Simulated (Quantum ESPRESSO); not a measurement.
# NaNO₃: electron bands

NaNO₃ (space group R32, No. 155), a = 5.007 Å and c = 8.581 Å. The bands below were calculated in Quantum ESPRESSO with the LDA functional (a plane-wave cutoff of 544 eV and 6 × 6 × 6 k-points). Dots are the computed points. Zero is the top of the valence band.

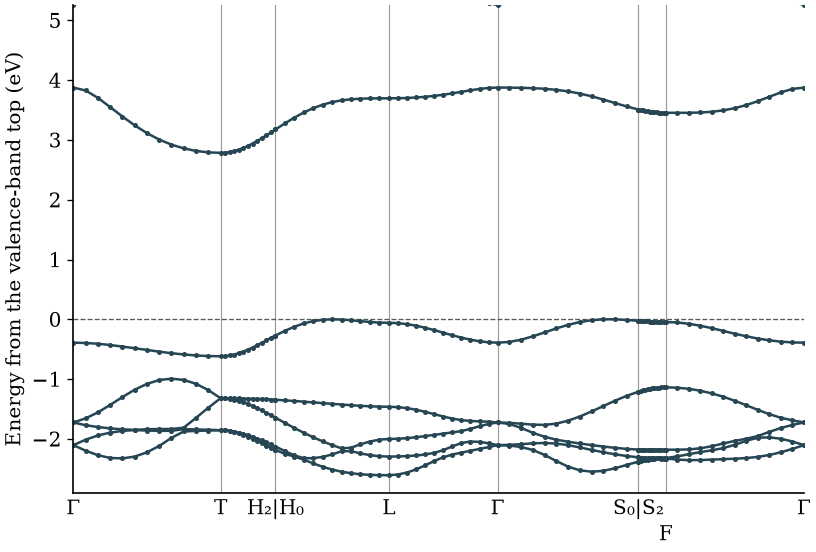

On the lines shown, the highest filled state is between H₀ and L (about 50 % of the way from H₀), the lowest empty one at T. That makes an indirect gap of 2.78 eV. Vertical transitions start at 3.40 eV, at T. The uppermost valence band stands alone and spans 0.6 eV. A gap of 0.4 eV parts them from the next set. LDA as a rule gives too small a gap, so the measured one is probably larger. The structure is taken as given: this run doesn't tell whether it is the form that the compound takes at room conditions.

| point | highest filled (eV) | lowest empty (eV) | difference (eV) |
| --- | --- | --- | --- |
| Γ | −0.39 | 3.88 | 4.27 |
| T | −0.62 | 2.78 | 3.40 |
| H₂ | −0.27 | 3.17 | 3.45 |
| H₀ | −0.27 | 3.17 | 3.45 |
| L | −0.06 | 3.70 | 3.75 |
| S₀ | −0.02 | 3.51 | 3.53 |
| S₂ | −0.02 | 3.51 | 3.53 |
| F | −0.05 | 3.45 | 3.50 |

Wall times in the study that this comes from, which may hold more runs than are used here (Quantum ESPRESSO's pw.x, LDA, NaNO3, 5 atoms, cutoff 544.2 eV), all on 4 MPI ranks of Arm Neoverse V2, shared host:

| run | k-mesh | wall time |
| --- | --- | --- |
| SCF | 6×6×6 | 4.8 s |
| bands at fixed density | – | 9 s |

Each time is that of one step. Some steps read the files of earlier runs, which need not all be listed here.

[This study's Quantum ESPRESSO runs used version 7.5.]
